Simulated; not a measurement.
System: InSb.

```xyz
2
Lattice="3.0440 0.0000 0.0000 0.0000 5.6367 0.0000 0.0000 0.0000 3.2235" Properties=species:S:1:pos:R:3 pbc="T T T"
In    0.0000    0.0000    2.8199
Sb    0.0000    2.8183    1.1590
```

Space group Pmm2; a point of a scan over the structure, not its minimum; a structure from a database of computed crystals, not necessarily the ambient phase; changed on purpose from its base cell (shift of Sb2 along [0 0 1], its symmetry partners moved alike: -0.050 A in the relaxed cell; volume per atom at fixed shape 27.6540); PAW files of the earlier set (soft_1).

Computed with DFT PBEsol, scalar-relativistic, plane waves, PAW.

Predict the valence pseudo-density and electron localisation function between the atoms.

Answer. In–Sb (3.22 Å): ρ is about 0.18 e/Å³ halfway; the ELF is about 0.35 at the midpoint (no shared electron pair shows on this line).
In–In (3.22 Å): the density is about 0.15 e/Å³ at the midpoint; the ELF is about 0.25 at the midpoint; no localised pair shows between them.
Sb–Sb (3.22 Å): the density is about 0.21 e/Å³ at the midpoint; the ELF is about 0.45 at the midpoint.
In–Sb (3.27 Å): ρ at the midpoint is about 0.16 e/Å³; the ELF is about 0.35 at the midpoint (no localised pair shows between them).

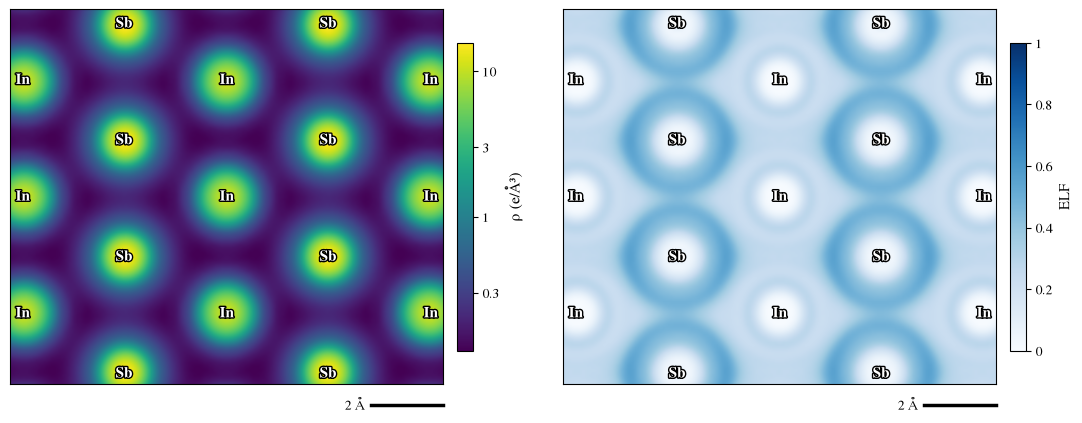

Computed valence pseudo-density and electron localisation function on the (100) plane of the conventional cell, in this order. 

In a PAW calculation such maps are meaningful between the atoms, not at the nuclei.

Time and hardware: the PBEsol single point behind this (2 atoms in its input) needed 36 s on 2 threads of Arm Neoverse N1, with a peak memory of 0.57 GiB. Command: `dft run input.yaml --threads 2 --pin off --max-ram 4096MiB --backend cpu --events-out ev --progress --plain --runs-dir out`. The host was shared with other jobs. The program was a development build.
